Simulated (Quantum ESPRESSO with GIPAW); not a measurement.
# RbAlF4: which site gives which 19F line?

The values are calculated: DFT, PBEsol, plane-wave PAW (pslibrary 1.0.0 recipes), scalar-relativistic, GIPAW shieldings (Quantum ESPRESSO with GIPAW, a patched development version). To turn shieldings into shifts, lines fitted to measured solids are used. 19F: δ = (90.6 − σ) / 1.258, zero at CFCl3, fitted to 14 measured values, from BaF2, BaLiF3, CdF2, InF3, K3YF6, KF, LiF, MgF2 and NaF and others, with a scatter of 7.1 ppm r.m.s. (CaF2 and ScF3 fall off this line, as semilocal functionals put their cations' empty d or f shells too low, and are left out), on σ without the shape term. Kinds of site that fitted badly were split off after the misses were seen, so the scatter is that of the points kept. Spans are on the shift scale.

```cif
data_structure
_symmetry_space_group_name_H-M 'P 1'
_symmetry_Int_Tables_number 1
_cell_length_a 3.6586
_cell_length_b 3.6586
_cell_length_c 6.3061
_cell_angle_alpha 90.000
_cell_angle_beta 90.000
_cell_angle_gamma 90.000
_cell_volume 84.41
loop_
_atom_site_label
_atom_site_type_symbol
_atom_site_fract_x
_atom_site_fract_y
_atom_site_fract_z
_atom_site_occupancy
Rb1 Rb 0.50000 0.50000 0.50000 1
Al2 Al 0.00000 0.00000 0.00000 1
F3 F 0.00000 0.00000 0.71801 1
F4 F 0.00000 0.00000 0.28199 1
F5 F 0.00000 0.50000 0.00000 1
F6 F 0.50000 0.00000 0.00000 1
```

The cell is an entry of the Crystallography Open Database; it need not be the form that is stable at ambient conditions. The coordinates shown are those after relaxation (atoms relaxed).

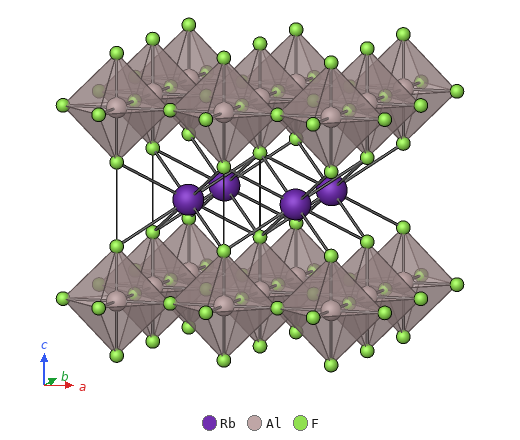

The structure (rubidium purple, aluminium light grey, fluorine green). 2×2×1 cells are drawn. Some periodic images of atoms are drawn too.

The F sites:

```
site  atom no.  atoms in cell  site symmetry    surroundings     bonds (Å)
F(1)         3              2            4mm  bound to AlRb4  1.78 to 2.93
F(2)         5              2            mmm    bound to Al2         1.829
```

The lines, in order of position:

```
line  δ_iso (ppm)  relative area  span (ppm)  skew
   A       -163.1              1        24.8  1.00
   B       -177.6              1        62.9  0.79
```

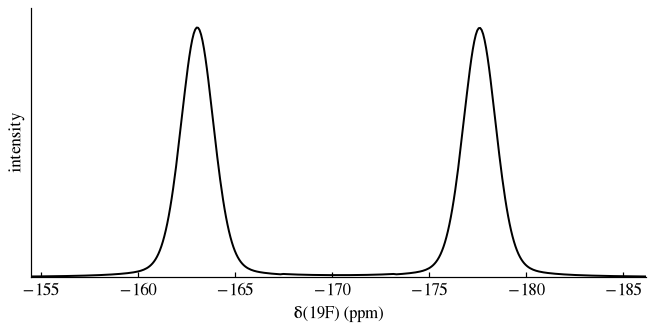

Simulated spectrum: 19F MAS at 100 kHz, 7.05 T (282.5 MHz), lines broadened by 2 ppm; rigid lattice, with dipolar and J couplings left out. Lines over 1.5 % of the strongest (ppm: area): -163.1: 1.00, -177.6: 1.00.

Q: Assign the lines to the sites.

By the calculation: A is F(1) (bound to AlRb4); B is F(2) (bound to Al2). F(1) lies on an axis of order three or more, which demands an axial or isotropic tensor.

Wall times in the study that this comes from, which may hold more runs than are used here (PBEsol, RbAlF4, 6 atoms, k-mesh 5×5×3, cutoff 55 Ry), all on 4 MPI ranks of Arm Neoverse V2, shared host:

| program | run | wall time |
| --- | --- | --- |
| Quantum ESPRESSO's pw.x | SCF | 12 s |
| Quantum ESPRESSO's gipaw.x | NMR shieldings | 76 s |

Each time is that of one step. Some steps read the files of earlier runs, which need not all be listed here.

[Banner, clock, file and message-heading lines were taken out of the pw.x and gipaw.x logs.]

[Logs are printed without paths, hosts, clocks, repeated set-up lines and the standing remarks that a program may print on its own settings, such as how far it seeks lower states.]

[Hosts, paths, dates, database ids (printed as entryN), source tags and the programs' standing remarks are cut or masked in the printed files.]

[This study's Quantum ESPRESSO runs used a patched development version (8.0dev).]
